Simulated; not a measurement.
# EuIn2Au: single-point calculation (part 1 of 2)

- system: EuIn2Au (Cmcm, 8 atoms in the cell)
- method: DFT PBEsol, scalar-relativistic, plane waves, PAW, spin-polarised

The structure derives from an entry of the Crystallography Open Database. Figures and captions count atoms from 1; the log counts them from 0 in places.

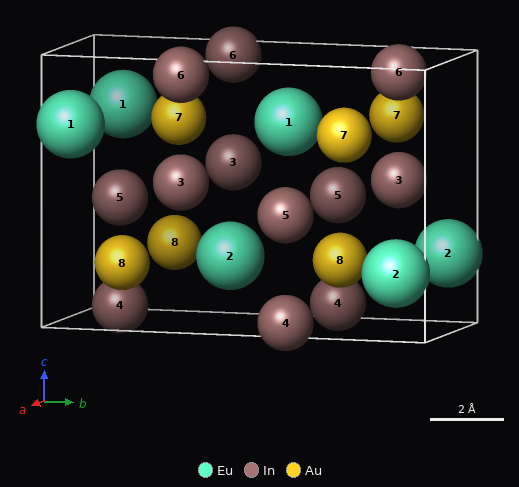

*The input geometry (spheres-only view of the cell 2 times as large as that of the calculation, set on its symmetry axes, seen slightly off an axis; atoms are numbered from 1 in the order of the input). An atom can appear more than once, as a periodic image.*

**Input file**
```yaml
crystal:
  lattice:
    - [2.34827579, -5.54586388, 0.0]
    - [2.34827579, 5.54586388, 0.0]
    - [0.0, 0.0, 7.56003335]
  atoms:
    - { symbol: Eu, position: [0.92407, 0.07593, 0.75], spin: 7.0 }
    - { symbol: Eu, position: [0.07593, 0.92407, 0.25], spin: 7.0 }
    - { symbol: In, position: [0.63636, 0.36364, 0.55237] }
    - { symbol: In, position: [0.36364, 0.63636, 0.05237] }
    - { symbol: In, position: [0.36364, 0.63636, 0.44763] }
    - { symbol: In, position: [0.63636, 0.36364, 0.94763] }
    - { symbol: Au, position: [0.21054, 0.78946, 0.75] }
    - { symbol: Au, position: [0.78946, 0.21054, 0.25] }
basis:
  ecutwfc: 420
kpoints:
  mp_grid: { grid: [4, 4, 4] }
hamiltonian:
  xc: pbesol
scf:
  occupations: { method: gaussian, width: 0.1 }
  lower_state_search: "off"
output:
  forces: true
  stress: true
  eigenvalues: true
  populations: true
  hubbard: { sites: [{ species: Eu, l: f }] }
magnetization:
  spin_polarized: true
```

Command:
```bash
dft run input.yaml --threads 8 --pin off --max-ram 14336MiB --backend cpu --events-out ev --progress --plain --runs-dir out
```

**The program's output**
```
Eu: projections on atomic orbitals take those of the free atom [Kr 4d10] 4f7 5s2 5p6 5d0 6s2, of charge +0.00 (hamiltonian.pseudopotentials.projection_atoms); the dataset's partial waves leave at most 1.0e-3 of an orbital's norm unspanned inside its sphere
Engine: dft, x86_64-unknown-linux-gnu
Pseudopotentials: kind: paw
Pseudopotential: Eu, paw, valence charge 17, recommended cutoff 420 eV (normal), Eu.paw
Pseudopotential: In, paw, valence charge 13, recommended cutoff 420 eV (normal), In.paw
Pseudopotential: Au, paw, valence charge 19, recommended cutoff 420 eV (normal), Au.paw
Functional definition: PBEsol
  exchange = pbesol_x
  correlation = pbesol_c
Crystal: 8 atoms, lattice volume = 196.912 Å³
Basis set: ecut = 420 eV, 3845 PW (Γ), exchange–correlation on 90×90×108 points (8 copies of the dense FFT grid, shifted against one another)
Bands: 83, of which v1, the nominal top of the filled ones, is band 62 counted from 1 (61 counted from 0)
Symmetry: 8 space group operations
Space group: Cmcm (ITA 63), of the structure as read, at distance tolerance 5.8e-5 Å
Magnetic group: BNS 63.457 (UNI 555), of the structure as read, at distance tolerance 5.8e-5 Å
k-points: 21 of 64
Non-local potential: Eu, projectors of the file, l = 0: 3, l = 1: 2, l = 2: 2, l = 3: 3
Non-local potential: In, projectors of the file, l = 0: 2, l = 1: 2, l = 2: 2, l = 3: 2
Non-local potential: Au, projectors of the file, l = 0: 3, l = 1: 2, l = 2: 2, l = 3: 1
PAW form: soft (Blöchl's): semilocal exchange-correlation on the pseudo side does not see the compensation charge
PAW frozen core: Eu, regenerated for the run's functional, and the local potential with it (the file was generated under x = pbe(κ = 0.804, μ = 0.2195149727645171), c = pbe(β = 0.06672455060314922))
PAW frozen core: In, regenerated for the run's functional, and the local potential with it (the file was generated under x = pbe(κ = 0.804, μ = 0.2195149727645171), c = pbe(β = 0.06672455060314922))
PAW frozen core: Au, regenerated for the run's functional, and the local potential with it (the file was generated under x = pbe(κ = 0.804, μ = 0.2195149727645171), c = pbe(β = 0.06672455060314922))
PAW one-centre angular grid: Eu, 590 points (default); XC on 64 Gauss nodes
PAW one-centre angular grid: In, 590 points (default); XC on 64 Gauss nodes
PAW one-centre angular grid: Au, 590 points (default); XC on 64 Gauss nodes
Initial density: superposition of atomic densities (chi_scale 0.1, normalization cell, long waves kept (reshape's long-wave potential 0.02 eV rms))
Starting moments: Σ|m| = 14 μB on 2 of 8 sites
Initial wavefunctions: pseudopotential atomic-orbital guess
Functional: x = pbesol(κ = 0.804, μ = 0.12345679012345678), c = pbesol(β = 0.046)
SCF iter   1: F=—  HF=-65466.052690 eV  |F-HF|=—  |Δ(HF+E_count)|=         —  Δρ=3.41e-1 (↑2.50e-1 ↓3.41e-1)  dr2=9.41e2  dr2_m=1.14e1  M=5.806 μB ∫|m|=5.998 μB  β_m=0.30  ethr=3.10e-3  ⟨swp⟩=6.3  Hψ=12285  notcnv=0  defer=2
preconditioner: auto → Kerker (q_TF=auto, 2.526 Å⁻¹)  [metal: Δε(μ)=0.003 eV  Ē_g=11.248 eV  σ=0.100 eV  W_gap=0.02  n_scr=54 (ndim 8)  ℏωp=27.0 eV  f_vac=0.000  D(μ)=51.73/eV (n_scr^D=1092)]
spin=Collinear: Kerker preconditioning applied to the charge; magnetization (m = ρ↑ − ρ↓) channel mixes plain (no charge-response kernel on spin).
SCF iter   2: F=—  HF=-65597.183404 eV  |F-HF|=—  |Δ(HF+E_count)|=    1.31e2  Δρ=4.89e-1 (↑4.89e-1 ↓2.39e-1)  dr2=1.03e3  dr2_m=3.25e1  M=1.394 μB ∫|m|=1.518 μB  β_m=0.30  ethr=3.10e-3  ⟨swp⟩=7.5  Hψ=10911  notcnv=0  defer=400
SCF iter   3: F=—  HF=-65453.168964 eV  |F-HF|=—  |Δ(HF+E_count)|=    1.44e2  Δρ=2.23e-1 (↑1.73e-1 ↓2.23e-1)  dr2=2.92e2  dr2_m=2.48e0  M=6.697 μB ∫|m|=6.812 μB  β_m=0.30  ethr=3.10e-3  ⟨swp⟩=4.7  Hψ=9255  notcnv=0  defer=352
SCF iter   4: F=—  HF=-65583.991496 eV  |F-HF|=—  |Δ(HF+E_count)|=    1.31e2  Δρ=5.30e-1 (↑3.40e-1 ↓5.30e-1)  dr2=1.52e3  dr2_m=1.83e1  M=0.196 μB ∫|m|=0.319 μB  β_m=0.30  ethr=3.10e-3  ⟨swp⟩=5.7  Hψ=10302  notcnv=0  defer=322
SCF iter   5: F=—  HF=-65443.973327 eV  |F-HF|=—  |Δ(HF+E_count)|=    1.40e2  Δρ=2.44e-1 (↑8.34e-2 ↓2.44e-1)  dr2=5.80e1  dr2_m=4.62e1  M=10.285 μB ∫|m|=10.374 μB  β_m=1.00  ethr=3.10e-3  ⟨swp⟩=7.0  Hψ=12313  notcnv=0  defer=375
SCF iter   6: F=—  HF=-65437.663681 eV  |F-HF|=—  |Δ(HF+E_count)|=    6.31e0  Δρ=1.59e-1 (↑1.59e-1 ↓1.18e-1)  dr2=1.51e2  dr2_m=1.15e0  M=9.890 μB ∫|m|=10.009 μB  β_m=1.00  ethr=3.10e-3  ⟨swp⟩=4.8  Hψ=8421  notcnv=0  defer=324
SCF iter   7: F=—  HF=-65445.125233 eV  |F-HF|=—  |Δ(HF+E_count)|=    7.46e0  Δρ=1.61e-1 (↑1.61e-1 ↓1.31e-1)  dr2=2.07e0  dr2_m=3.82e1  M=13.954 μB ∫|m|=14.059 μB  β_m=1.00  ethr=3.10e-3  ⟨swp⟩=4.5  Hψ=7415  notcnv=0  defer=385
SCF iter   8: F=—  HF=-65434.380916 eV  |F-HF|=—  |Δ(HF+E_count)|=    1.07e1  Δρ=2.34e-2 (↑2.34e-2 ↓1.11e-2)  dr2=7.02e-1  dr2_m=4.86e-1  M=14.149 μB ∫|m|=14.380 μB  β_m=1.00  ethr=1.67e-3  ⟨swp⟩=3.8  Hψ=8553  notcnv=0  defer=359
SCF iter   9: F=—  HF=-65441.423720 eV  |F-HF|=—  |Δ(HF+E_count)|=    7.04e0  Δρ=2.85e-2 (↑2.85e-2 ↓3.43e-3)  dr2=1.10e0  dr2_m=4.27e-1  M=13.598 μB ∫|m|=13.786 μB  β_m=0.30  ethr=5.66e-4  ⟨swp⟩=5.8  Hψ=9292  notcnv=0  defer=392
Mixer restart at iter 9: flushing history
spin-set hold released at iteration 9 (site moments contracting): the magnetisation degrees of freedom join the quasi-Newton model from the next iteration; the mixer history was flushed
SCF iter  10: F=—  HF=-65445.735784 eV  |F-HF|=—  |Δ(HF+E_count)|=    4.31e0  Δρ=2.00e-2 (↑2.00e-2 ↓4.85e-3)  dr2=1.14e0  dr2_m=1.21e-1  M=14.201 μB ∫|m|=14.426 μB  β_m=0.65  ethr=5.66e-4  ⟨swp⟩=5.0  Hψ=7398  notcnv=0  defer=358
SCF iter  11: F=—  HF=-65449.961442 eV  |F-HF|=—  |Δ(HF+E_count)|=    4.23e0  Δρ=1.19e-1 (↑1.19e-1 ↓7.43e-3)  dr2=2.58e1  dr2_m=6.96e0  M=11.937 μB ∫|m|=12.132 μB  β_m=0.43  ethr=5.66e-4  ⟨swp⟩=6.6  Hψ=10502  notcnv=0  defer=403  recentre
SCF iter  12: F=—  HF=-65449.436776 eV  |F-HF|=—  |Δ(HF+E_count)|=   5.25e-1  Δρ=2.05e-2 (↑2.05e-2 ↓3.10e-3)  dr2=1.00e0  dr2_m=1.53e-1  M=14.153 μB ∫|m|=14.360 μB  β_m=0.42  ethr=5.66e-4  ⟨swp⟩=6.1  Hψ=9390  notcnv=0  defer=365
SCF iter  13: F=—  HF=-65449.457565 eV  |F-HF|=—  |Δ(HF+E_count)|=   2.08e-2  Δρ=1.45e-2 (↑1.45e-2 ↓1.89e-3)  dr2=5.03e-1  dr2_m=7.83e-2  M=14.078 μB ∫|m|=14.290 μB  β_m=0.48  ethr=5.66e-4  ⟨swp⟩=4.6  Hψ=5250  notcnv=0  defer=373
SCF iter  14: F=—  HF=-65449.414323 eV  |F-HF|=—  |Δ(HF+E_count)|=   4.32e-2  Δρ=6.14e-3 (↑6.14e-3 ↓1.08e-3)  dr2=1.11e-1  dr2_m=1.26e-2  M=13.972 μB ∫|m|=14.193 μB  β_m=0.47  ethr=4.06e-4  ⟨swp⟩=4.2  Hψ=4561  notcnv=0  defer=374
SCF iter  15: F=—  HF=-65449.405120 eV  |F-HF|=—  |Δ(HF+E_count)|=   9.20e-3  Δρ=1.58e-3 (↑1.58e-3 ↓3.22e-4)  dr2=2.40e-3  dr2_m=1.42e-3  M=13.895 μB ∫|m|=14.094 μB  β_m=0.73  ethr=8.94e-5  ⟨swp⟩=3.9  Hψ=5530  notcnv=0  defer=380
SCF iter  16: F=—  HF=-65449.405580 eV  |F-HF|=—  |Δ(HF+E_count)|=   4.60e-4  Δρ=1.29e-3 (↑1.29e-3 ↓1.32e-4)  dr2=2.46e-3  dr2_m=8.01e-4  M=13.895 μB ∫|m|=14.095 μB  β_m=0.87  ethr=1.94e-6  ⟨swp⟩=2.4  Hψ=5046  notcnv=0  defer=373
SCF iter  17: F=—  HF=-65449.405449 eV  |F-HF|=—  |Δ(HF+E_count)|=   1.30e-4  Δρ=3.26e-4 (↑3.26e-4 ↓4.17e-5)  dr2=2.09e-4  dr2_m=4.77e-5  M=13.902 μB ∫|m|=14.106 μB  β_m=0.87  ethr=1.94e-6  ⟨swp⟩=1.7  Hψ=3463  notcnv=0  defer=369
SCF iter  18: F=—  HF=-65449.405433 eV  |F-HF|=—  |Δ(HF+E_count)|=   1.66e-5  Δρ=5.64e-5 (↑5.64e-5 ↓1.54e-5)  dr2=9.60e-6  dr2_m=1.43e-6  M=13.903 μB ∫|m|=14.109 μB  β_m=0.86  ethr=1.68e-7  ⟨swp⟩=1.7  Hψ=3372  notcnv=0  defer=369
SCF iter  19: F=—  HF=-65449.405434 eV  |F-HF|=—  |Δ(HF+E_count)|=   1.11e-6  Δρ=9.39e-6 (↑9.39e-6 ↓5.92e-6)  dr2=7.06e-7  dr2_m=3.47e-8  M=13.904 μB ∫|m|=14.109 μB  β_m=0.90  ethr=7.74e-9  ⟨swp⟩=1.7  Hψ=3868  notcnv=0  defer=370
SCF iter  20: F=—  HF=-65449.405434 eV  |F-HF|=—  |Δ(HF+E_count)|=   9.78e-8  Δρ=6.42e-6 (↑6.42e-6 ↓1.75e-6)  dr2=1.18e-7  dr2_m=1.61e-8  M=13.904 μB ∫|m|=14.109 μB  β_m=0.95  ethr=5.70e-10  ⟨swp⟩=2.0  Hψ=5105  notcnv=0  defer=370
SCF iter  21: F=—  HF=-65449.405434 eV  |F-HF|=—  |Δ(HF+E_count)|=   8.03e-9  Δρ=8.02e-6 (↑8.02e-6 ↓6.13e-7)  dr2=1.34e-7  dr2_m=2.87e-8  M=13.904 μB ∫|m|=14.109 μB  β_m=0.84  ethr=8.06e-11  ⟨swp⟩=13.7  Hψ=18931  notcnv=0
SCF iter  22: F=-65449.405434 eV  HF=-65449.405434 eV  |F-HF|=2.97e-9  |Δ(HF+E_count)|=   1.17e-8  Δρ=1.29e-6 (↑1.29e-6 ↓4.20e-7)  dr2=4.07e-9  dr2_m=6.21e-10  M=13.904 μB ∫|m|=14.110 μB  ethr=8.06e-11  ⟨swp⟩=2.9  Hψ=10001  notcnv=0
SCF 1 converged in 22 iterations: F = -65449.405434 eV  dr2 = 4.07e-9
  greatest PAW one-centre occupation: 1.001 electrons in one spin orbital (limit 2), on the Au atom at site 7 (counted from 0), in its partial waves of l = 0
```

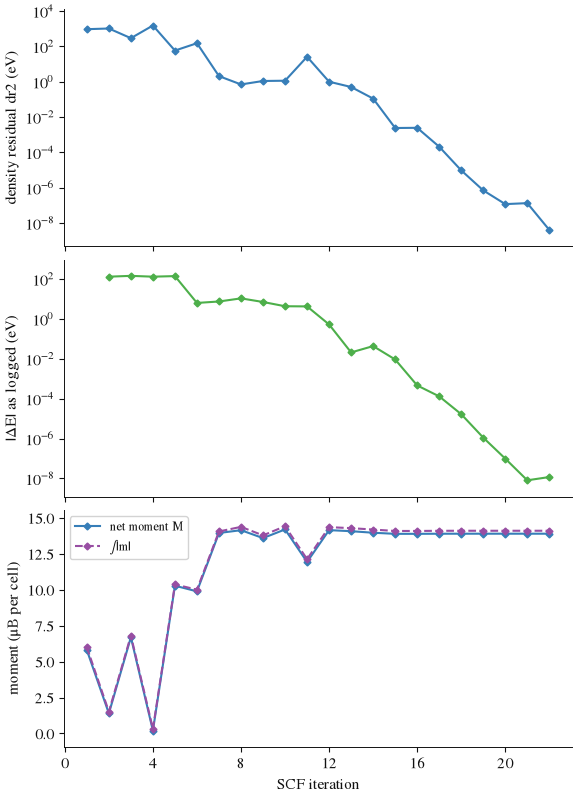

*Convergence of the self-consistent field: density residual dr2, size of the energy change and magnetic moment against the SCF iteration.*

The residual falls unevenly and jumps up by a factor of two or more 3 times on the way down. The net moment goes from 5.8 to 13.9 μB per cell, with excursions between 0.2 and 14.2 on the way.

```
SCF converged after 22 iterations
Magnetization: 13.9037 μB (68.9518 up, 55.0482 down)
Absolute magnetization: 14.1086 μB (∫|ρ↑−ρ↓|, with the PAW one-centre terms)
Spin contamination: 0.0721 ħ² per cell (⟨S²⟩ above its minimum at these occupations)
Per-site moments (μB) at R_I (Å): [(6.762882843144382, 1.31069699120547), (6.76288284314438, 1.31069699120547), (-0.008533300804933187, 1.1746588437112524), (-0.008533300804934441, 1.1746588437112524), (-0.008533300804933471, 1.1746588437112522), (-0.008533300804934323, 1.1746588437112524), (-0.009988889226990663, 1.1746588437112522), (-0.00998888922699251, 1.1746588437112524)]
Free energy (F): -65449.405434 eV
Harris-Foulkes:  -65449.405434 eV  (|F-HF|=2.97e-9)
Internal energy: -65449.387723 eV  (E = F + TS)
E sigma→0 (E₀):  -65449.396579 eV
Entropy (-TS):   -0.017711 eV (-2.214 meV/atom)
Fermi energy:    12.947059 eV
--- Per-component energies (eV) ---
  E_band       = -634.236109
  E_kinetic    = 2888.608273
  E_local      = -12673.848655  (includes V_loc(G=0)·N_el)
  E_nonlocal   = 2564.432780
  E_hartree    = 5160.465840
  E_xc         = -1664.604573
  E_vxc        = -1360.811709  (∫ρ·V_xc dr)
  E_paw        = -48032.904455  (= ΣΔE_a)
  E_vpaw       = -2373.547170  (= ΣTr[D̂ρ^β])
  E_aug_tail   = 0.002891  (compensation charges beyond the density's cutoff)
  E_ewald      = -13694.276056
  E_core_change = 2.736230  (= ΣΔE_core)
  E_smearing   = -0.017711  (= −TS)
  E_closure    = -0.000000  (closes the sum)
  Σ components = -65449.405434   (vs F -65449.405434, Δ=0.00e0)
```

Cost: the PBEsol single point behind this (8 atoms in its input) took 5.7 s on 8 threads of AMD EPYC 9R45 (Zen 5), with a peak memory of 1.5 GiB. The host was shared, and the program was a development build.
